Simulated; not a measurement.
**C₂H₇ClSi₂: a few steps of dynamics**

Aim: follow C₂H₇ClSi₂ for 50 steps with a Nosé-Hoover thermostat (700 K) and see how far bonds stretch and how energy moves between motion and potential.

Program: an electronic-structure code, Gaussian basis. Level of theory: r2SCAN/6-31G* with rVV10 dispersion. These are calculated values, not measurements.

**1. Structure used throughout**

An earlier PBE0-D4 in a triple-zeta def2 set relaxation fixed the geometry.

12 atoms, charge 0, spin multiplicity 1.

Atoms are counted from 1 here; the program's logs count them from 0.

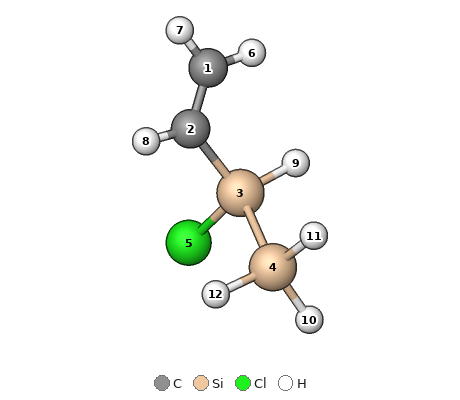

The geometry (carbon grey, silicon light orange, chlorine green, hydrogen white); atoms are numbered from 1 in the order of the file.

**2. Dynamics**

Input file in.yaml:

```yaml
crystal:
  periodic: [false, false, false]
  atoms:
    - {symbol: C, position_ang: [-1.705861, -1.653648, 0.068154]}
    - {symbol: C, position_ang: [-0.966573, -0.727724, 0.673743]}
    - {symbol: Si, position_ang: [0.767266, -0.352510, 0.141766]}
    - {symbol: Si, position_ang: [1.018387, 1.859698, -0.579210]}
    - {symbol: Cl, position_ang: [2.059164, -0.610464, 1.739807]}
    - {symbol: H, position_ang: [-1.311761, -2.258299, -0.744028]}
    - {symbol: H, position_ang: [-2.734544, -1.851714, 0.356047]}
    - {symbol: H, position_ang: [-1.407300, -0.152520, 1.485823]}
    - {symbol: H, position_ang: [1.153092, -1.325997, -0.913361]}
    - {symbol: H, position_ang: [2.440536, 2.131561, -0.916081]}
    - {symbol: H, position_ang: [0.176999, 2.102699, -1.782642]}
    - {symbol: H, position_ang: [0.587696, 2.783719, 0.503981]}
basis:
  gaussian: {orbitals: "6-31G*"}
hamiltonian: {xc: {name: r2SCAN}, dispersion: rvv10}
md: {timestep: 2 fs, n_steps: 50, ensemble: nvt_nose_hoover, temperature: 700, initial_velocities: maxwell_boltzmann, seed: 166}
```

Launch:

```bash
dft run in.yaml --threads 4 --pin off --events-out ev --progress --plain --max-ram 10444MiB
```

The log of the run:

```text
Functional definition: r2SCAN+rVV10
  name "r2SCAN+rVV10"
  cite "Furness, Kaplan, Ning, Perdew & Sun, J. Phys. Chem. Lett. 11, 8208 (2020) doi:10.1021/acs.jpclett.0c02405"
  cite "Furness, Kaplan, Ning, Perdew & Sun, J. Phys. Chem. Lett. 11, 9248 (2020) doi:10.1021/acs.jpclett.0c03077"
  cite "Vydrov & Van Voorhis, J. Chem. Phys. 133, 244103 (2010) doi:10.1063/1.3521275"
  cite "Sabatini, Gorni & de Gironcoli, Phys. Rev. B 87, 041108(R) (2013) doi:10.1103/PhysRevB.87.041108"
  cite "Ning et al., Phys. Rev. B 106, 075422 (2022) doi:10.1103/PhysRevB.106.075422"
  parent "r2scan"
  parameter k0 = 0.174
  parameter k1 = 0.065
  parameter a1 = 4.9479
  exchange = r2scan_x(k0 = k0, k1 = k1, a1 = a1)
  correlation = r2scan_c + rvv10(11.95, 0.0093)
1277 factors; their error is unknown
mean field evaluation 1: about -30454.3767 eV, gradient 4.2e1 eV
mean field evaluation 2: about -30450.6050 eV, gradient 5.5e1 eV
mean field evaluation 4: about -30458.9048 eV, gradient 1.9e0 eV
mean field evaluation 8: about -30458.9153 eV, gradient 9.0e-2 eV
mean field evaluation 16: about -30458.8054 eV, gradient 1.4e-4 eV
mean field -30458.80543018 eV, -1119.3404538393 hartree, gradient 2.5e-5 eV, S^2 0.000000; 0 other end points of the search recorded, 0 dependent functions left out
the calculation of the forces begins
reference -30458.80544129 eV, -1119.3404542477 hartree; 32, 32 occupied and 69, 69 virtual orbitals, 1277 factors
md step     0: t =     0.00 fs  T =   700.0 K  F+E_penalty+E_count = -30458.80543018 eV  E_kin = 0.904820 eV  conserved = -30457.90061019 eV  (28 SCF iters)
these checks for a lower state are left out or cut short: starts, cluster_reference, orbital_swaps, neighbouring_geometries, increment
1277 factors; their error is unknown
mean field -30458.52437236 eV, -1119.3301251549 hartree, gradient 2.0e-5 eV, S^2 0.000000; 0 other end points of the search recorded, 0 dependent functions left out
the calculation of the forces begins
reference -30458.52438343 eV, -1119.3301255617 hartree; 32, 32 occupied and 69, 69 virtual orbitals, 1277 factors
md step     1: t =     2.00 fs  T =   529.5 K  F+E_penalty+E_count = -30458.52437236 eV  E_kin = 0.684460 eV  conserved = -30457.83992916 eV  (29 SCF iters)
these checks for a lower state are left out or cut short: starts, cluster_reference, orbital_swaps, neighbouring_geometries, increment
1277 factors; their error is unknown
mean field evaluation 32: about -30458.4403 eV, gradient 2.2e-5 eV
mean field -30458.44028772 eV, -1119.3270351015 hartree, gradient 2.2e-5 eV, S^2 0.000000; 0 other end points of the search recorded, 0 dependent functions left out
the calculation of the forces begins
reference -30458.44029883 eV, -1119.3270355095 hartree; 32, 32 occupied and 69, 69 virtual orbitals, 1277 factors
md step     2: t =     4.00 fs  T =   452.0 K  F+E_penalty+E_count = -30458.44028772 eV  E_kin = 0.584231 eV  conserved = -30457.85620142 eV  (30 SCF iters)
[... from here on, the SCF cycles and remarks between the steps are left out ...]
md step     3: t =     6.00 fs  T =   459.6 K  F+E_penalty+E_count = -30458.46232744 eV  E_kin = 0.594019 eV  conserved = -30457.86873488 eV  (30 SCF iters)
md step     4: t =     8.00 fs  T =   384.1 K  F+E_penalty+E_count = -30458.34938897 eV  E_kin = 0.496536 eV  conserved = -30457.85369187 eV  (29 SCF iters)
md step     5: t =    10.00 fs  T =   312.3 K  F+E_penalty+E_count = -30458.26055563 eV  E_kin = 0.403647 eV  conserved = -30457.85825014 eV  (30 SCF iters)
md step     6: t =    12.00 fs  T =   305.2 K  F+E_penalty+E_count = -30458.22438350 eV  E_kin = 0.394497 eV  conserved = -30457.83185209 eV  (30 SCF iters)
md step     7: t =    14.00 fs  T =   445.7 K  F+E_penalty+E_count = -30458.45794087 eV  E_kin = 0.576071 eV  conserved = -30457.88481275 eV  (30 SCF iters)
md step     8: t =    16.00 fs  T =   396.1 K  F+E_penalty+E_count = -30458.37238010 eV  E_kin = 0.512028 eV  conserved = -30457.86455529 eV  (29 SCF iters)
md step     9: t =    18.00 fs  T =   320.9 K  F+E_penalty+E_count = -30458.23775644 eV  E_kin = 0.414737 eV  conserved = -30457.82846012 eV  (29 SCF iters)
md step    10: t =    20.00 fs  T =   440.7 K  F+E_penalty+E_count = -30458.44891954 eV  E_kin = 0.569657 eV  conserved = -30457.88623483 eV  (29 SCF iters)
md step    11: t =    22.00 fs  T =   411.2 K  F+E_penalty+E_count = -30458.37780427 eV  E_kin = 0.531523 eV  conserved = -30457.85513761 eV  (29 SCF iters)
md step    12: t =    24.00 fs  T =   308.5 K  F+E_penalty+E_count = -30458.24726285 eV  E_kin = 0.398764 eV  conserved = -30457.85910758 eV  (30 SCF iters)
md step    13: t =    26.00 fs  T =   245.8 K  F+E_penalty+E_count = -30458.13993234 eV  E_kin = 0.317662 eV  conserved = -30457.83439356 eV  (30 SCF iters)
md step    14: t =    28.00 fs  T =   374.1 K  F+E_penalty+E_count = -30458.32511899 eV  E_kin = 0.483576 eV  conserved = -30457.85558042 eV  (29 SCF iters)
md step    15: t =    30.00 fs  T =   487.2 K  F+E_penalty+E_count = -30458.50236583 eV  E_kin = 0.629767 eV  conserved = -30457.88951097 eV  (30 SCF iters)
md step    16: t =    32.00 fs  T =   378.8 K  F+E_penalty+E_count = -30458.30137652 eV  E_kin = 0.489681 eV  conserved = -30457.83165617 eV  (29 SCF iters)
md step    17: t =    34.00 fs  T =   414.4 K  F+E_penalty+E_count = -30458.37759580 eV  E_kin = 0.535668 eV  conserved = -30457.86488143 eV  (28 SCF iters)
md step    18: t =    36.00 fs  T =   450.7 K  F+E_penalty+E_count = -30458.42650228 eV  E_kin = 0.582615 eV  conserved = -30457.87030538 eV  (29 SCF iters)
md step    19: t =    38.00 fs  T =   356.1 K  F+E_penalty+E_count = -30458.28303888 eV  E_kin = 0.460246 eV  conserved = -30457.85261328 eV  (30 SCF iters)
md step    20: t =    40.00 fs  T =   278.0 K  F+E_penalty+E_count = -30458.17707203 eV  E_kin = 0.359309 eV  conserved = -30457.85043181 eV  (28 SCF iters)
md step    21: t =    42.00 fs  T =   292.3 K  F+E_penalty+E_count = -30458.18588811 eV  E_kin = 0.377774 eV  conserved = -30457.84353916 eV  (31 SCF iters)
md step    22: t =    44.00 fs  T =   361.8 K  F+E_penalty+E_count = -30458.31249902 eV  E_kin = 0.467716 eV  conserved = -30457.88358674 eV  (30 SCF iters)
md step    23: t =    46.00 fs  T =   226.7 K  F+E_penalty+E_count = -30458.10353468 eV  E_kin = 0.293031 eV  conserved = -30457.85250967 eV  (30 SCF iters)
md step    24: t =    48.00 fs  T =   178.8 K  F+E_penalty+E_count = -30458.01492890 eV  E_kin = 0.231091 eV  conserved = -30457.82820540 eV  (30 SCF iters)
md step    25: t =    50.00 fs  T =   337.1 K  F+E_penalty+E_count = -30458.27927242 eV  E_kin = 0.435755 eV  conserved = -30457.89111201 eV  (30 SCF iters)
md step    26: t =    52.00 fs  T =   268.0 K  F+E_penalty+E_count = -30458.14930098 eV  E_kin = 0.346473 eV  conserved = -30457.85438671 eV  (30 SCF iters)
md step    27: t =    54.00 fs  T =   139.7 K  F+E_penalty+E_count = -30457.97053907 eV  E_kin = 0.180537 eV  conserved = -30457.84437061 eV  (30 SCF iters)
md step    28: t =    56.00 fs  T =   145.8 K  F+E_penalty+E_count = -30457.97060273 eV  E_kin = 0.188453 eV  conserved = -30457.83861708 eV  (30 SCF iters)
md step    29: t =    58.00 fs  T =   294.0 K  F+E_penalty+E_count = -30458.18469692 eV  E_kin = 0.379980 eV  conserved = -30457.86461608 eV  (30 SCF iters)
md step    30: t =    60.00 fs  T =   327.6 K  F+E_penalty+E_count = -30458.23658546 eV  E_kin = 0.423480 eV  conserved = -30457.87805322 eV  (30 SCF iters)
md step    31: t =    62.00 fs  T =   232.7 K  F+E_penalty+E_count = -30458.04858395 eV  E_kin = 0.300817 eV  conserved = -30457.81743326 eV  (30 SCF iters)
md step    32: t =    64.00 fs  T =   375.1 K  F+E_penalty+E_count = -30458.28347151 eV  E_kin = 0.484894 eV  conserved = -30457.87358121 eV  (30 SCF iters)
md step    33: t =    66.00 fs  T =   442.1 K  F+E_penalty+E_count = -30458.35516283 eV  E_kin = 0.571441 eV  conserved = -30457.86610311 eV  (28 SCF iters)
md step    34: t =    68.00 fs  T =   371.3 K  F+E_penalty+E_count = -30458.23217595 eV  E_kin = 0.479923 eV  conserved = -30457.84213901 eV  (30 SCF iters)
md step    35: t =    70.00 fs  T =   368.8 K  F+E_penalty+E_count = -30458.23093297 eV  E_kin = 0.476713 eV  conserved = -30457.85110317 eV  (31 SCF iters)
md step    36: t =    72.00 fs  T =   412.3 K  F+E_penalty+E_count = -30458.27829279 eV  E_kin = 0.532991 eV  conserved = -30457.84974031 eV  (30 SCF iters)
md step    37: t =    74.00 fs  T =   432.2 K  F+E_penalty+E_count = -30458.31917613 eV  E_kin = 0.558613 eV  conserved = -30457.87332084 eV  (29 SCF iters)
md step    38: t =    76.00 fs  T =   304.5 K  F+E_penalty+E_count = -30458.11107740 eV  E_kin = 0.393630 eV  conserved = -30457.83757833 eV  (28 SCF iters)
md step    39: t =    78.00 fs  T =   326.1 K  F+E_penalty+E_count = -30458.13828144 eV  E_kin = 0.421504 eV  conserved = -30457.84335444 eV  (30 SCF iters)
md step    40: t =    80.00 fs  T =   430.5 K  F+E_penalty+E_count = -30458.30477448 eV  E_kin = 0.556404 eV  conserved = -30457.88281929 eV  (29 SCF iters)
md step    41: t =    82.00 fs  T =   293.1 K  F+E_penalty+E_count = -30458.07769488 eV  E_kin = 0.378883 eV  conserved = -30457.84087739 eV  (29 SCF iters)
md step    42: t =    84.00 fs  T =   195.7 K  F+E_penalty+E_count = -30457.93902346 eV  E_kin = 0.253006 eV  conserved = -30457.83331165 eV  (30 SCF iters)
md step    43: t =    86.00 fs  T =   271.5 K  F+E_penalty+E_count = -30458.03962091 eV  E_kin = 0.350965 eV  conserved = -30457.84104682 eV  (30 SCF iters)
md step    44: t =    88.00 fs  T =   427.2 K  F+E_penalty+E_count = -30458.25067964 eV  E_kin = 0.552218 eV  conserved = -30457.85856782 eV  (30 SCF iters)
md step    45: t =    90.00 fs  T =   458.7 K  F+E_penalty+E_count = -30458.29374600 eV  E_kin = 0.592854 eV  conserved = -30457.87080013 eV  (30 SCF iters)
md step    46: t =    92.00 fs  T =   384.9 K  F+E_penalty+E_count = -30458.13535963 eV  E_kin = 0.497488 eV  conserved = -30457.81709533 eV  (30 SCF iters)
md step    47: t =    94.00 fs  T =   519.1 K  F+E_penalty+E_count = -30458.35352989 eV  E_kin = 0.671000 eV  conserved = -30457.87170057 eV  (28 SCF iters)
md step    48: t =    96.00 fs  T =   560.2 K  F+E_penalty+E_count = -30458.37723604 eV  E_kin = 0.724159 eV  conserved = -30457.85400248 eV  (30 SCF iters)
md step    49: t =    98.00 fs  T =   517.1 K  F+E_penalty+E_count = -30458.29336054 eV  E_kin = 0.668357 eV  conserved = -30457.83748651 eV  (30 SCF iters)
these checks for a lower state are left out or cut short: starts, cluster_reference, orbital_swaps, neighbouring_geometries, increment
1277 factors; their error is unknown
mean field -30458.33468626 eV, -1119.3231543192 hartree, gradient 1.6e-5 eV, S^2 0.000000; 0 other end points of the search recorded, 0 dependent functions left out
the calculation of the forces begins
reference -30458.33469727 eV, -1119.3231547240 hartree; 32, 32 occupied and 69, 69 virtual orbitals, 1277 factors
1277 factors; their error is unknown
mean field evaluation 416: about -30458.3347 eV, gradient 5.2e-2 eV
mean field -30458.33468626 eV, -1119.3231543192 hartree, gradient 2.0e-5 eV, S^2 0.000000; 1 other end points of the search recorded, 0 dependent functions left out
the calculation of the forces begins
reference -30458.33469727 eV, -1119.3231547240 hartree; 32, 32 occupied and 69, 69 virtual orbitals, 1277 factors
md step    50: t =   100.00 fs  T =   550.4 K  F+E_penalty+E_count = -30458.33468626 eV  E_kin = 0.711442 eV  conserved = -30457.84699066 eV  (29 SCF iters)
Total energy: -30458.33469727 eV, -1119.3231547240 hartree
Atom 0 at    -1.791564    -1.612380     0.096949 Å, force     1.655288     0.595829    -0.010574 eV/Å
Atom 1 at    -0.898270    -0.774421     0.667529 Å, force    -1.604904     0.245625     0.889917 eV/Å
Atom 2 at     0.777384    -0.426427     0.086817 Å, force     0.397433     0.659070     0.002810 eV/Å
Atom 3 at     1.018541     1.830516    -0.513219 Å, force    -0.773533     0.497269    -1.448942 eV/Å
Atom 4 at     2.059413    -0.534297     1.714874 Å, force     0.323603    -0.257213     0.142257 eV/Å
Atom 5 at    -1.445848    -2.325021    -0.638930 Å, force    -0.204606    -0.165165    -0.431114 eV/Å
Atom 6 at    -2.825397    -1.546150     0.324276 Å, force    -1.035198    -0.343690     0.375175 eV/Å
Atom 7 at    -1.280288    -0.129608     1.495096 Å, force     0.162329    -0.206306    -0.601008 eV/Å
Atom 8 at     1.071760    -1.354235    -0.999753 Å, force     0.405240    -0.468521    -0.331386 eV/Å
Atom 9 at     2.418815     2.263620    -0.355498 Å, force     0.346370    -0.059379    -0.105044 eV/Å
Atom 10 at     0.586382     2.144049    -2.092831 Å, force     0.352377    -0.294688     2.133724 eV/Å
Atom 11 at     0.291671     2.635347     0.557498 Å, force    -0.024400    -0.202832    -0.615815 eV/Å
Dipole moment:    -0.425491    -0.081669    -0.236468 e Å
```

Run time: 1.7 min. Hardware: 4 threads of INTEL XEON PLATINUM 8581C at 2.10GHz, shared host.

**3. Frames and traces**

Every 4 steps, with energies from the start:

| time (fs) | T (K) | potential (meV) | conserved (meV) | Si4–H11 (Å) |
| --- | --- | --- | --- | --- |
| 0.0 | 700 | 0.0 | 0.00 | 1.488 |
| 8.0 | 384 | 456.0 | 46.92 | 1.592 |
| 16.0 | 396 | 433.0 | 36.06 | 1.427 |
| 24.0 | 308 | 558.2 | 41.50 | 1.630 |
| 32.0 | 379 | 504.1 | 68.95 | 1.378 |
| 40.0 | 278 | 628.4 | 50.18 | 1.654 |
| 48.0 | 179 | 790.5 | 72.40 | 1.360 |
| 56.0 | 146 | 834.8 | 61.99 | 1.642 |
| 64.0 | 375 | 522.0 | 27.03 | 1.410 |
| 72.0 | 412 | 527.1 | 50.87 | 1.606 |
| 80.0 | 430 | 500.7 | 17.79 | 1.481 |
| 88.0 | 427 | 554.7 | 42.04 | 1.560 |
| 96.0 | 560 | 428.2 | 46.61 | 1.544 |

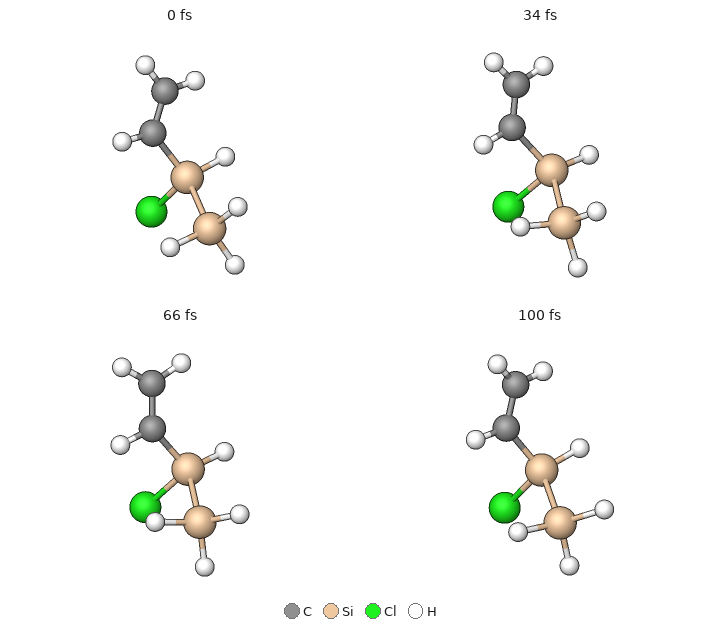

Four frames; sticks are those of the first frame.

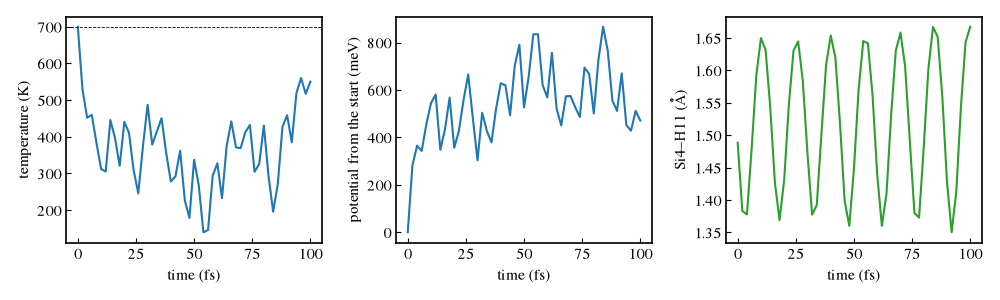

Temperature (the set value dashed), potential energy and the bond that swings most.

Positions (Å) and forces (eV/Å) at 100.0 fs:

```xyz
12

C    -1.792   -1.612    0.097    1.655    0.596   -0.011
C    -0.898   -0.774    0.668   -1.605    0.246    0.890
Si    0.777   -0.426    0.087    0.397    0.659    0.003
Si    1.019    1.831   -0.513   -0.774    0.497   -1.449
Cl    2.059   -0.534    1.715    0.324   -0.257    0.142
H    -1.446   -2.325   -0.639   -0.205   -0.165   -0.431
H    -2.825   -1.546    0.324   -1.035   -0.344    0.375
H    -1.280   -0.130    1.495    0.162   -0.206   -0.601
H     1.072   -1.354   -1.000    0.405   -0.469   -0.331
H     2.419    2.264   -0.355    0.346   -0.059   -0.105
H     0.586    2.144   -2.093    0.352   -0.295    2.134
H     0.292    2.635    0.557   -0.024   -0.203   -0.616
```

**4. Summary of results**

| quantity | value |
| --- | --- |
| length | 50 steps of 2.0 fs |
| temperature, first and last frame | 700, 550 K |
| temperature, second half | mean 361 K, from 140 to 560 K |
| swing of the potential | 866 meV |
| largest change of the conserved energy | 83.52 meV |
| range of Si4–H11 | 1.350 to 1.667 Å |

What this shows: From 700 K at the start the temperature swings between 140 and 700 K: with 12 atoms it has no steady value yet; energy flows between kinetic and potential parts, and any thermostat adds or takes heat. The conserved energy moves by 83.52 meV, 9.6 % of the potential's swing: the step is long for the fastest motion. Si4–H11 swings most, by 0.32 Å; no bond breaks. A run of 100 fs gives no averages.

Hardware: 4 threads of Intel Xeon Platinum 8581C. The machine was shared, and the program was a development build.
